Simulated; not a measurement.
# The (100) face of fcc Pt (8-atom slab): surface electronic structure, part 2 of 2

Wanted: the bands by layer, the work function or ionisation potential, and valence spectra of the (100) face of fcc Pt (8-atom slab). Spin–orbit coupling is left out of the bands unless a step names it.

DFT, PBEsol, plane-wave PAW, default files, scalar-relativistic.

So far, work function, upper face (eV): step 2 (relaxing the atoms) 5.80.

## 3. Layer-resolved bands, DOS and potential

This is the main run. States are solved along the surface zone's path and weighed by where they lie along the normal, since photoemission sees the top layers.

input.yaml reads:

```yaml
crystal:
  lattice:
    - [2.7731313745, 0.0, 0.0]
    - [-2.7731313745, 2.7731313745, 0.0]
    - [0.0, 0.0, 29.7263]
  atoms:
    - { symbol: Pt, position: [1.0, 1.0, 0.728151753] }
    - { symbol: Pt, position: [1.0, 0.5, 0.6642789232] }
    - { symbol: Pt, position: [1.0, 1.0, 0.5988075344] }
    - { symbol: Pt, position: [1.0, 0.5, 0.532982578] }
    - { symbol: Pt, position: [1.0, 1.0, 0.467017422] }
    - { symbol: Pt, position: [1.0, 0.5, 0.4011924656] }
    - { symbol: Pt, position: [1.0, 1.0, 0.3357210768] }
    - { symbol: Pt, position: [1.0, 0.5, 0.271848247] }
kpoints:
  mp_grid: { grid: [18, 18, 1] }
scf:
  occupations: { method: fermi_dirac, width: 0.05 }
  n_extra_bands: 9
hamiltonian:
  xc: pbesol
  pseudopotentials: { kind: paw }
output:
  forces: true
  write_potential: true
  volumetric_format: []
  efg: { contact_densities: true }
  dos:
    projected: true
    de: 0.05
    e_range: [-30, 12]
    method: { smearing: { sigma: 0.15, scheme: gaussian } }
  eigenstates:
    kpoints:
      - [0.5, 0.0, 0.0]
      - [0.45833333, 0.0, 0.0]
      - [0.41666667, 0.0, 0.0]
      - [0.375, 0.0, 0.0]
      - [0.33333333, 0.0, 0.0]
      - [0.29166667, 0.0, 0.0]
      # [... 29 more points ...]
      - [0.05555556, 0.05555556, 0.0]
      - [0.02777778, 0.02777778, 0.0]
    e_range: [-8.0, 4.0]
    unfold:
      supercell_matrix: [[1, 0, 0], [0, 1, 0], [0, 0, 1]]
      layers:
        axis: 3
        edges: [0.137287, 0.368457, 0.403391, 0.596609, 0.631542, 0.862712]
```

On the command line:

```bash
> dft run input.yaml --threads 4 --pin off --max-ram 12288MiB --backend cpu --events-out ev --progress --plain --runs-dir out
```

Numbers of over 12 decimals in the logs are rounded to 6 here.

What it wrote:

```text
[...]
Pt: output.efg is read without spin–orbit coupling, which moves field gradients at and beside such atoms by some per cent and up to a factor of two; PAW files take it under magnetization.noncollinear and magnetization.spin_orbit
[...]
Crystal: 8 atoms, lattice volume = 228.603 Å³
Basis set: ecut = 420 eV, 4559 PW (Γ), exchange–correlation on 40×54×400 points (8 copies of the dense FFT grid, shifted against one another)
Bands: 81, of which v1, the nominal top of the filled ones, is band 72 counted from 1 (71 counted from 0)
Symmetry: 16 space group operations
[...]
k-points: 55 of 324
[...]
SCF iter   1: F=—  HF=-99068.644716 eV  |F-HF|=—  |Δ(HF+E_count)|=         —  Δρ=2.09e-2  dr2=2.05e1  ethr=1.77e-3  ⟨swp⟩=7.4  Hψ=18700  notcnv=0  defer=23
[...]
SCF iter  11: F=-99068.434420 eV  HF=-99068.434420 eV  |F-HF|=1.35e-8  |Δ(HF+E_count)|=   2.71e-9  Δρ=2.86e-6  dr2=5.29e-8  ethr=6.94e-11  ⟨swp⟩=10.3  Hψ=31893  notcnv=0
SCF 1 converged in 11 iterations: F = -99068.434420 eV  dr2 = 5.29e-8
[...]
NSCF: frozen V_eff on 37 k-points
[...]
SCF converged after 11 iterations
Free energy (F): -99068.434420 eV
[...]
Internal energy: -99068.299689 eV  (E = F + TS)
E sigma→0 (E₀):  -99068.367054 eV
Entropy (-TS):   -0.134731 eV (-16.841 meV/atom)
Fermi energy:    9.504896 eV
[...]
--- Forces (eV/Å), atoms counted from 1 ---
  atom   1  Pt     0.00000000     0.00000000     0.02098768
  atom   2  Pt     0.00000000     0.00000000    -0.00073923
  atom   3  Pt     0.00000000     0.00000000    -0.01015829
  atom   4  Pt     0.00000000     0.00000000    -0.00406764
  atom   5  Pt     0.00000000     0.00000000     0.00406764
  atom   6  Pt     0.00000000     0.00000000     0.01015829
  atom   7  Pt     0.00000000     0.00000000     0.00073923
  atom   8  Pt     0.00000000     0.00000000    -0.02098768
  max |Σ_I F_I| component: 6.94e-18 eV/Å
--- PAW observables at the nuclei: V_zz in 10²¹ V/m², potentials from the cell's mean, atoms counted from 1 ---
  atom   1  Pt V_zz =    +2.509115   η = 0.0000   by run symmetry: allowed
            electrostatic potential = -16113.337148 V   contact ρ = 12069324.215280 e/Å³
  atom   2  Pt V_zz =    +2.508555   η = 0.0000   by run symmetry: allowed
            electrostatic potential = -16112.732025 V   contact ρ = 12069308.409456 e/Å³
  atom   3  Pt V_zz =    -1.122177   η = 0.0000   by run symmetry: allowed
            electrostatic potential = -16112.762398 V   contact ρ = 12069308.335386 e/Å³
  atom   4  Pt V_zz =    -0.582746   η = 0.0000   by run symmetry: allowed
            electrostatic potential = -16112.822195 V   contact ρ = 12069304.620609 e/Å³
  atom   5  Pt V_zz =    -0.582746   η = 0.0000   by run symmetry: allowed
            electrostatic potential = -16112.822195 V   contact ρ = 12069304.620609 e/Å³
  atom   6  Pt V_zz =    -1.122177   η = 0.0000   by run symmetry: allowed
            electrostatic potential = -16112.762398 V   contact ρ = 12069308.335386 e/Å³
  atom   7  Pt V_zz =    +2.508555   η = 0.0000   by run symmetry: allowed
            electrostatic potential = -16112.732025 V   contact ρ = 12069308.409456 e/Å³
  atom   8  Pt V_zz =    +2.509115   η = 0.0000   by run symmetry: allowed
            electrostatic potential = -16113.337148 V   contact ρ = 12069324.215280 e/Å³
--- Band table (eV; the first three rows and the last of 55) ---
  k-point 0: bands = [... 68 lower, 8.8877, 8.8877, 8.9672, 9.1955, 9.3100, 9.5460, 9.5460, 9.5731, ... 5 higher]
  k-point 1: bands = [... 68 lower, 8.6393, 8.6863, 9.1528, 9.1753, 9.2874, 9.3153, 9.5091, 9.5375, ... 5 higher]
  k-point 2: bands = [... 68 lower, 8.5012, 8.6546, 8.8102, 9.0153, 9.2111, 9.3535, 9.3919, 9.4994, ... 5 higher]
  k-point 54: bands = [... 68 lower, 10.0061, 10.0061, 10.5051, 10.5051, 11.8986, 11.8986, 13.3612, 13.3612, ... 5 higher]
```

It took 26 s on 4 threads of Intel Xeon Platinum 8375C at 2.90GHz (Ice Lake), shared host; peak memory 1.2 GiB.

Reading the cycles: dr2 is the Hartree energy of the density residual (eV), the measure of convergence; HF is the Harris–Foulkes estimate of the energy, which meets the free energy F at convergence.

This step gave:

```yaml
free_energy: -99068.4344 eV
energy_at_zero_smearing: -99068.3671 eV
smearing_term_ts: 0.1347 eV
fermi_energy: 9.505 eV
zero_of_energy: Fermi level
share_of_occupied_states_in_no_projected_shell: 0.0146 of the occupied states in the window
dos_at_the_fermi_level: 15.84 states/eV/cell
work_function_upper_face: 5.792 eV
work_function_lower_face: 5.792 eV
```

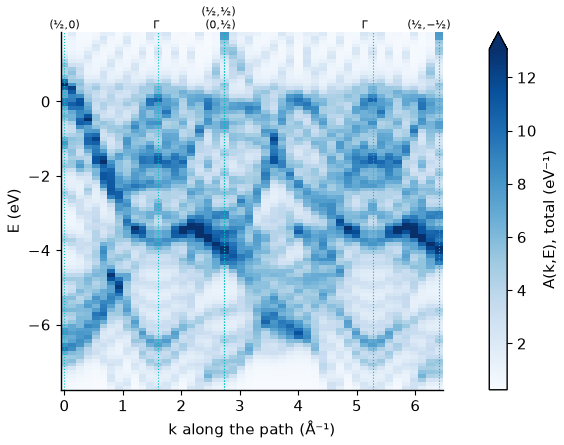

A(k,E), total over k along the path and E. Zero: Fermi level.

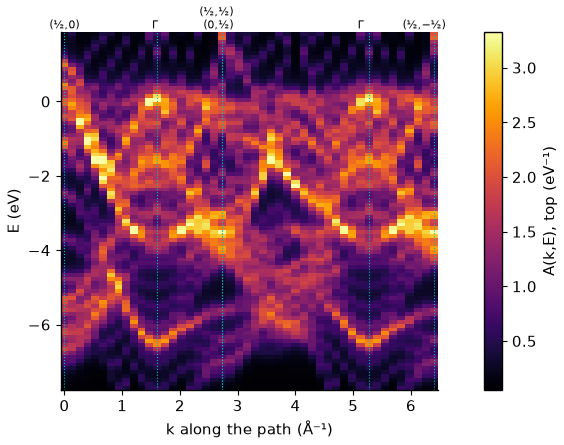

A(k,E), top over k along the path and E. Zero: Fermi level.

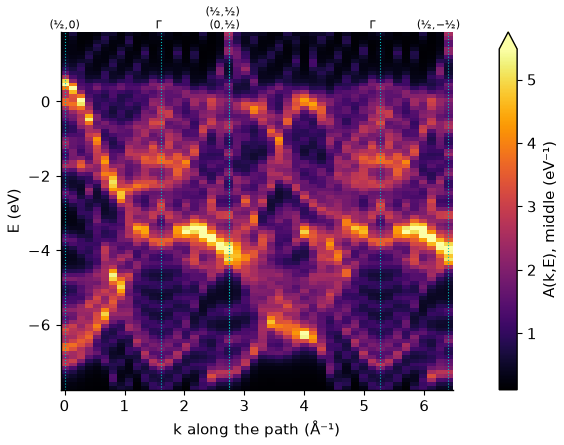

A(k,E), middle over k along the path and E. Zero: Fermi level.

Peaks of A(k,E) at the labelled points: for each region the eleven nearest the zero at most, each over 6 % of that point's highest, and the highest may be left out; weight and spread sum the levels within three half widths or 0.3 eV, so near peaks share levels. Peaks of the spectral function, the first 40 of 159 rows:

```
point  weight on  E (eV)  A (1/eV)  weight near the peak  rms spread of levels (eV)
(½,0)      total   -5.34     5.956                     4                      0.144
(½,0)      total   -4.76     4.971                     2                          0
(½,0)      total    -3.7     4.616                     2                          0
(½,0)      total    -2.5     4.722                     2                          0
(½,0)      total   -1.72      5.17                     2                          0
(½,0)      total   -1.12     7.868                     4                      0.068
(½,0)      total    -0.4     6.315                     6                      0.188
(½,0)      total   -0.02     9.828                     8                      0.301
(½,0)      total    0.46     13.56                     8                      0.191
(½,0)      total       1     5.528                     2                          0
(½,0)        top   -5.34     2.131                 1.382                      0.142
(½,0)        top   -4.76     1.271                 0.495                          0
(½,0)        top    -3.7     1.082                 0.464                          0
(½,0)        top    -2.5     1.295                 0.559                          0
(½,0)        top   -1.72     0.857                 0.276                          0
(½,0)        top   -1.12     2.385                 1.245                      0.068
(½,0)        top    -0.4     1.997                 1.597                      0.199
(½,0)        top   -0.02     2.234                 2.594                      0.343
(½,0)        top    0.42     2.537                 1.469                       0.19
(½,0)        top       1     2.352                     1                          0
(½,0)     middle    -6.6     3.959                 3.297                      0.272
(½,0)     middle   -6.12     3.266                 1.542                      0.077
(½,0)     middle   -5.62      2.12                 0.994                      0.125
(½,0)     middle   -4.76     1.951                 0.822                          0
(½,0)     middle    -3.7     1.595                 0.689                          0
(½,0)     middle    -2.5      1.66                 0.694                          0
(½,0)     middle   -1.72     2.504                 1.046                          0
(½,0)     middle   -1.12     2.303                 1.128                      0.068
(½,0)     middle   -0.02     3.848                 2.028                      0.161
(½,0)     middle    0.48     6.137                 2.805                      0.026
    Γ      total   -3.78      8.37                     6                      0.178
    Γ      total   -3.52     6.704                     5                      0.145
    Γ      total   -2.92     7.104                     4                      0.103
    Γ      total    -2.8     7.057                     4                      0.103
    Γ      total   -2.24      7.93                     4                      0.127
    Γ      total   -1.58     10.98                     8                        0.2
    Γ      total   -0.58     8.277                     6                      0.226
    Γ      total    0.06     10.48                     8                      0.233
    Γ      total    0.38     6.387                     6                       0.16
    Γ      total    1.32     2.652                     1                          0
```

The DOS has structure finer than the step of the table below, so its rows give means over 1 eV, whole bins alone (the curve runs from -12.0 to 1.52 eV). Peaks (eV: height): total -5.6: 10.8, -3.5: 17.3, -2.0: 12.6, -0.1: 15.9; Pt 5d -5.6: 9.64, -3.5: 16.3, -2.0: 11.9, -0.1: 15.2; Pt 6s -7.1: 1.99, -3.8: 0.735, 1.0: 1.09; Pt 6p* -3.7: 0.344, -2.7: 0.304, -2.1: 0.321, 1.3: 0.388.

* holds the states left over by the projection beside any projected weight of its own. DOS against E, zero at the Fermi level; means over each step; values in states/eV/cell:

```
E (eV)   total   Pt 5d   Pt 6s   Pt 6p*
   -11  2.4e-5       0  2.4e-5        0
   -10   0.196  9.8e-4   0.193  0.00153
    -9   0.613  0.0202   0.584  0.00868
    -8    1.23   0.201    1.01   0.0211
    -7    5.11    3.28    1.78   0.0489
    -6    10.0    8.59    1.32   0.0957
    -5    9.36    8.81   0.394    0.160
    -4    12.5    11.6   0.590    0.255
    -3    11.7    10.9   0.500    0.282
    -2    11.4    10.8   0.454    0.236
    -1    11.1    10.5   0.456    0.207
     0    11.7    11.0   0.555    0.150
     1    2.61    1.53   0.785    0.290
```

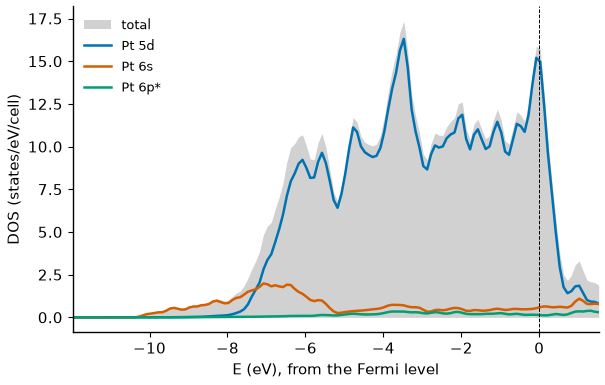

DOS, plotted against E.

This run's widths, added to any smearing of the DOS itself: Gaussian 0.35 eV, Lorentzian 0.2 eV plus 0.03 an eV of depth. Intensity against binding energy, zero at the Fermi level; values in % of the maximum within 13 eV:

```csv
binding energy (eV),21.2 eV,100 eV,150 eV,1486.7 eV,5950 eV
-1,3.07,3.14,3.12,3.04,3.04
0,52.6,53.4,53.1,52.4,52.2
1,81.4,85.9,84.0,79.9,79.4
2,83.8,86.8,85.5,82.7,82.4
3,80.6,82.9,82.0,79.8,79.6
4,83.7,82.7,83.2,84.0,84.2
5,65.5,65.3,65.5,65.7,65.7
6,60.3,59.3,61.1,61.6,63.1
7,25.7,24.6,27.2,27.6,30.1
8,4.85,4.81,6.16,5.78,7.38
9,1.81,1.85,2.63,2.35,3.30
10,0.974,0.989,1.29,1.19,1.57
11,0.628,0.626,0.684,0.668,0.737
```

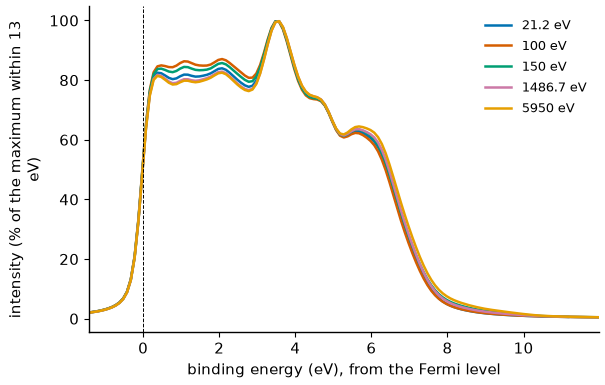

Intensity, plotted against binding energy.

Maxima picked by a test of local sharpness, so broad peaks and shoulders can be missing; peaks within 0.45 eV of a curve's cut are left out. Valence peaks, by row:

| photon energy (eV) | binding energy (eV) | height (% of the maximum within 13 eV) | main shell | its share (%) |
| --- | --- | --- | --- | --- |
| 21.2 | 5.6 | 62.87 | Pt 5d | 99.49 |
| 21.2 | 3.55 | 100 | Pt 5d | 99.52 |
| 21.2 | 2.05 | 84.01 | Pt 5d | 99.53 |
| 21.2 | 1.1 | 81.93 | Pt 5d | 99.58 |
| 21.2 | 0.4 | 82.58 | Pt 5d | 99.66 |
| 100 | 5.6 | 62.35 | Pt 5d | 99.4 |
| 100 | 3.5 | 100 | Pt 5d | 99.73 |
| 100 | 2.05 | 87.09 | Pt 5d | 99.75 |
| 100 | 1.1 | 86.39 | Pt 5d | 99.75 |
| 100 | 0.45 | 84.96 | Pt 5d | 99.75 |
| 150 | 5.65 | 63.46 | Pt 5d | 97.17 |
| 150 | 3.5 | 100 | Pt 5d | 98.8 |
| 150 | 2.05 | 85.76 | Pt 5d | 98.88 |
| 150 | 1.1 | 84.5 | Pt 5d | 98.89 |
| 150 | 0.45 | 83.93 | Pt 5d | 98.89 |
| 1487 | 5.65 | 63.6 | Pt 5d | 98.28 |
| 1487 | 3.55 | 100 | Pt 5d | 99.17 |
| 1487 | 2.05 | 82.9 | Pt 5d | 99.24 |
| 1487 | 1.1 | 80.38 | Pt 5d | 99.26 |
| 1487 | 0.4 | 81.83 | Pt 5d | 99.31 |
| 5950 | 5.65 | 64.49 | Pt 5d | 95.81 |
| 5950 | 3.55 | 100 | Pt 5d | 97.95 |
| 5950 | 2.05 | 82.55 | Pt 5d | 98.14 |
| 5950 | 1.1 | 79.89 | Pt 5d | 98.18 |
| 5950 | 0.4 | 81.47 | Pt 5d | 98.29 |

The planar mean, electrostatic potential oscillates, so the rows of the table below give means over windows of 1.93 Å about each position, cut where the curve ends. Its maxima inside the range that stand out by 2 % of the span (Å: eV): 9.1: -3.61, 11.0: -3.23, 12.9: -2.96, 14.9: -2.85, 16.8: -2.96, 18.7: -3.23, 20.7: -3.61. Its minima: 8.0: -19.9, 10.0: -20.5, 11.9: -20.5, 13.8: -20.3, 15.9: -20.3, 17.8: -20.5, 19.8: -20.5, 21.7: -19.9.

From the Fermi level. The planar mean, electrostatic potential by z; means over each step:

| z (Å) | planar mean, electrostatic potential (eV) |
| --- | --- |
| 0.96 | 5.79 |
| 2.90 | 5.79 |
| 4.83 | 5.77 |
| 6.76 | 1.13 |
| 8.69 | -12.4 |
| 10.62 | -12.3 |
| 12.55 | -12.2 |
| 14.48 | -12.1 |
| 16.41 | -12.2 |
| 18.34 | -12.3 |
| 20.27 | -12.6 |
| 22.20 | -8.30 |
| 24.13 | 5.62 |
| 26.06 | 5.79 |
| 27.99 | 5.79 |

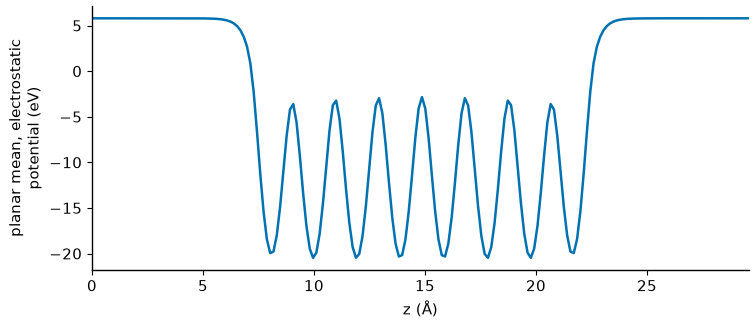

Planar mean, electrostatic potential against z.

Shapes are the site's partial DOS without matrix elements, which overweights lines from ligand s bands. Intensity, Pt L-beta5 against emission energy less the core level's binding energy, zero at the Fermi level; read off at these points:

| emission energy less the core level's binding energy (eV) | intensity, Pt L-beta5 (% of the unpolarised maximum) |
| --- | --- |
| -11.50 | 15.8 |
| -11.00 | 18.0 |
| -10.50 | 20.6 |
| -10.00 | 23.7 |
| -9.50 | 27.5 |
| -9.00 | 32.1 |
| -8.50 | 37.6 |
| -8.00 | 43.9 |
| -7.50 | 51.2 |
| -7.00 | 59.0 |
| -6.50 | 67.0 |
| -6.00 | 74.8 |
| -5.50 | 82.1 |
| -5.00 | 88.4 |
| -4.50 | 93.5 |
| -4.00 | 97.3 |
| -3.50 | 99.5 |
| -3.08 | 100.0 |
| -3.00 | 100.0 |
| -2.50 | 98.8 |
| -2.00 | 95.9 |
| -1.50 | 91.3 |
| -1.00 | 85.1 |
| -0.50 | 77.5 |
| 0.00 | 68.9 |
| 0.50 | 60.0 |
| 1.00 | 51.4 |

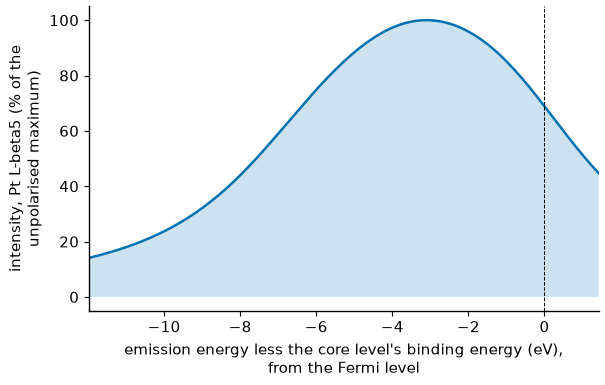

Intensity, Pt L-beta5, plotted against emission energy less the core level's binding energy.

The spectra weight each projected shell by its atomic cross section (Dirac–Hartree–Slater) and angular factor, for linear light with the analyser at 0° from the polarisation. Broadening, on top of any smearing of the DOS itself: a Gaussian of 0.35 eV and a Lorentzian of 0.2 eV plus 0.03 times the binding energy (full widths), Fermi edge at 77 K. Each atom is damped by exp[−depth/(λ cos θ)], θ = 0° from the normal, λ from the universal curve. Curves are cut 10 eV under the photon energy, above any shell that the free atom's threshold puts out of reach, or at the lower edge of the window: 11.2 eV at 21.2 eV, 12 eV at 100 eV, 12 eV at 150 eV, 12 eV at 1486.7 eV and 12 eV at 5950 eV. A star in tables and legends marks shells that hold the states left over by the projection (1.5 % of the filled ones), a stand-in for orbitals that the files don't project on. Dipole terms alone, which is rough above 3 keV; no background, satellites or final-state effects.

How the area divides among the shells (%):

```csv
shell,21.2 eV,100 eV,150 eV,1486.7 eV,5950 eV
Pt 6s,0.3,0.5,2.4,1.6,3.8
Pt 5d,99.4,99.5,97.5,98.4,96.0
```

Cross sections used, in Mb an electron:

| shell | 21.2 eV | 100 eV | 150 eV | 1486.7 eV | 5950 eV |
| --- | --- | --- | --- | --- | --- |
| Pt 6s | 0.067 | 0.0087 | 0.0059 | 2.6e-4 | 2.4e-5 |
| Pt 5d | 3.6 | 0.15 | 0.023 | 0.0022 | 8.3e-5 |

Regions along c: top from 18.8 to 25.6 Å, middle from 12.0 to 17.7 Å.

States with weight above 0.08 nearest the zero at (½,0) of the zone, within the window kept, -8.0 to 1.8 eV (levels that the program groups as degenerate share a row):

| E (eV) | weight, total | weight, top | weight, middle |
| --- | --- | --- | --- |
| -1.73 | 2.00 | 0.28 | 1.05 |
| -1.19 | 2.00 | 0.64 | 0.55 |
| -1.05 | 2.00 | 0.61 | 0.57 |
| -0.42 | 2.00 | 0.72 | 0.40 |
| -0.07 | 2.00 | 0.41 | 0.84 |
| 0.02 | 2.00 | 0.47 | 0.79 |
| 0.43 | 2.00 | 1.00 | 0.00 |
| 0.44 | 2.00 | 0.00 | 0.81 |
| 0.50 | 2.00 | 0.00 | 2.00 |
| 1.00 | 2.00 | 1.00 | 0.00 |

States with weight above 0.08 nearest the zero at Γ of the zone, within the window kept, -8.0 to 1.8 eV (levels that the program groups as degenerate share a row):

```
E (eV)  weight, total  weight, top  weight, middle
 -1.22           1.00         0.28            0.42
 -0.89           1.00         0.23            0.38
 -0.62           2.00         0.57            0.78
 -0.54           1.00         0.14            0.40
 -0.31           1.00         0.25            0.44
 -0.20           1.00         0.13            0.64
  0.04           2.00         0.77            0.27
  0.07           1.00         0.45            0.04
  0.10           1.00         0.38            0.16
  0.40           2.00         0.41            0.90
```

States with weight above 0.08 nearest the zero at (0,½) of the zone, within the window kept, -8.0 to 1.8 eV (levels that the program groups as degenerate share a row):

| E (eV) | weight, total | weight, top | weight, middle |
| --- | --- | --- | --- |
| -2.46 | 2.00 | 0.57 | 0.57 |
| -1.92 | 2.00 | 0.52 | 0.80 |
| -1.40 | 2.00 | 0.31 | 0.93 |
| -0.74 | 2.00 | 0.54 | 0.79 |
| -0.56 | 2.00 | 0.57 | 0.60 |
| -0.21 | 2.00 | 0.71 | 0.40 |
| 0.04 | 2.00 | 0.52 | 0.69 |
| 0.44 | 2.00 | 0.49 | 0.65 |
| 1.34 | 2.00 | 0.49 | 0.95 |
| 1.72 | 2.00 | 0.69 | 0.28 |

States with weight above 0.08 nearest the zero at (½,½) of the zone, within the window kept, -8.0 to 1.8 eV (levels that the program groups as degenerate share a row):

```
E (eV)  weight, total  weight, top  weight, middle
 -2.46           2.00         0.57            0.57
 -1.92           2.00         0.52            0.80
 -1.40           2.00         0.31            0.93
 -0.74           2.00         0.54            0.79
 -0.56           2.00         0.57            0.60
 -0.21           2.00         0.71            0.40
  0.04           2.00         0.52            0.69
  0.44           2.00         0.49            0.65
  1.34           2.00         0.49            0.95
  1.72           2.00         0.69            0.28
```

The largest force component on a free atom is 0.021 eV/Å, so the atoms are at rest for these settings too. At the Fermi level the DOS is 15.84 states/eV a cell, and on the broadened curves Pt 5d holds 95 % of the total there.

## 4. Results

| Item | Value |
| --- | --- |
| work function | 5.79 eV |
| Pt 5d centre of the filled part above −10 eV, from the plotted curve, middle | -3.44 eV |
| Pt 5d centre of the filled part above −10 eV, from the plotted curve, layer 1 | -2.66 eV |
| Pt 5d centre of the filled part above −10 eV, from the plotted curve, layer 3 | -3.50 eV |

In words: The Fermi level of the (100) face of fcc Pt (8-atom slab) lies 5.79 eV below the vacuum. Only the strongest levels a point were stored, too few to count surface states. At 21.2 eV the valence spectrum has its highest listed peaks within 10.8 eV at 0.4 eV (Pt 5d), 1.1 eV (Pt 5d), 2.0 eV (Pt 5d), 3.5 eV (Pt 5d) and 5.6 eV (Pt 5d). At 1486.7 eV the valence spectrum has its highest listed peaks within 11.6 eV at 0.4 eV (Pt 5d), 1.1 eV (Pt 5d), 2.0 eV (Pt 5d), 3.5 eV (Pt 5d) and 5.7 eV (Pt 5d). The shell named is the one with most of the intensity, cross sections included, not always the one with most states there. Small or evenly spaced maxima in the DOS and spectra can be ripples of the k-mesh or the slab's few quantum-well levels. Spin–orbit coupling is left out, which matters for the heavy atoms here. The slab's own atoms span 13.6 Å, so bulk bands appear as a few quantum-well levels, and states of the two faces can mix.

[Logs are printed without paths, hosts, clocks, repeated set-up lines and the standing remarks that a program may print on its own settings, such as how far it seeks lower states.]

[Hosts, paths, dates, database ids (printed as entryN), source tags and the programs' standing remarks are cut or masked in the printed files.]

[Maps of the electrostatic potential energy from the program leave out the sawtooth potential of an applied field or a dipole correction, so their vacuum need not be flat; work functions include it.]
